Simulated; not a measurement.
# V_Br in LiBr: formation energy and charge states

A Br vacancy (V_Br) in LiBr (Fm3̄m), in a supercell of 54 atoms. The total energies were computed with LDA. Zero on the horizontal axis is the valence edge.

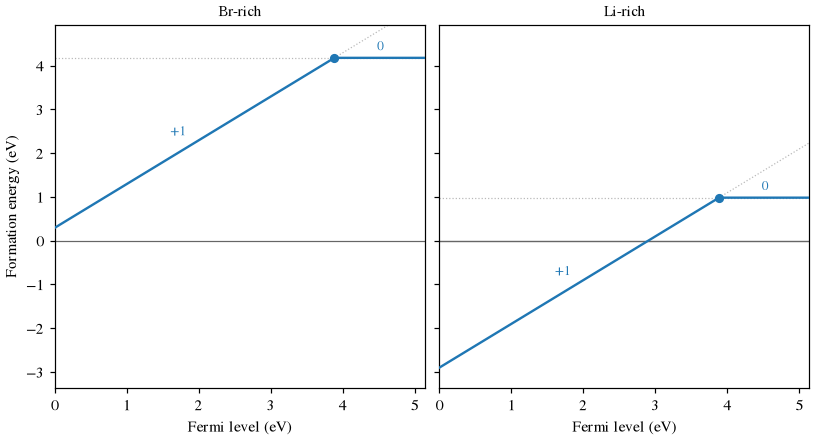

As the Fermi level rises through the gap, the lowest state goes +1 → 0. The transition level is ε(+1/0) = 3.88 eV, counted from the valence edge. Going from Br-rich to Li-rich conditions lowers all formation energies by 3.20 eV and leaves the transition levels where they are. Dotted lines continue the other charge states. Under Li-rich conditions the energy falls below zero for some positions of the Fermi level, where the crystal would take up the defect by itself. Each limit is set by that element alone; where another compound of these elements is stable, the true range is narrower. Charge states from +1 to 0 were run. The corrections for finite cell size reach 0.09 eV. LDA gives a gap of 5.14 eV, probably less than the measured one, and it can misplace deep levels by an eV or more.

Wall times in the study that this comes from, which may hold more runs than are used here, all on 4 threads of Intel Xeon Platinum 8259CL at 2.50GHz (Skylake/Cascade Lake), shared host:

| run | level | formula | atoms | charge | k-mesh | cutoff | runs | wall time |
| --- | --- | --- | --- | --- | --- | --- | --- | --- |
| cell relaxation | LDA | LiBr | 2 | 0 | 9×9×9 | 420 eV | 1 | 0.99 s |
| SCF | LDA | LiBr | 2 | 0 | 9×9×9 | 420 eV | 1 | 0.39 s |
| SCF | LDA | LiBr | 54 | 0 | 1×1×1 | 420 eV | 1 | 2.5 s |
| relaxation of atoms | LDA | Li27Br26 | 53 | +1 | 1×1×1 | 420 eV | 1 | 14 s |
| relaxation of atoms | LDA, spin-polarised | Li27Br26 | 53 | 0 | 1×1×1 | 420 eV | 1 | 25 s |
| SCF | LDA | LiBr | 2 in the unit cell | 0 | 1×1×1 | 420 eV | 1 | 5.7 s |
| SCF and bands | LDA | LiBr | 2 | 0 | 9×9×9 | 420 eV | 2 | 0.81 to 0.91 s each |
| SCF | LDA | Li27Br26 | 53 | +1 | 2×2×2 | 420 eV | 1 | 39 s |
| SCF | LDA, spin-polarised | Li27Br26 | 53 | 0 | 2×2×2 | 420 eV | 1 | 75 s |
| SCF and fields at the nuclei | LDA, spin-polarised | Li27Br26 | 53 | 0 | 2×2×2 | 420 eV | 1 | 97 s |
| SCF | LDA | LiBr | 54 | 0 | 2×2×2 | 420 eV | 1 | 9.8 s |
| place-levels (post-processing) | LDA | Li27Br26 | 53 | 0 | – | – | 1 | 0.32 s |

Each time is that of one step. Some steps read the files of earlier runs, which need not all be listed here.
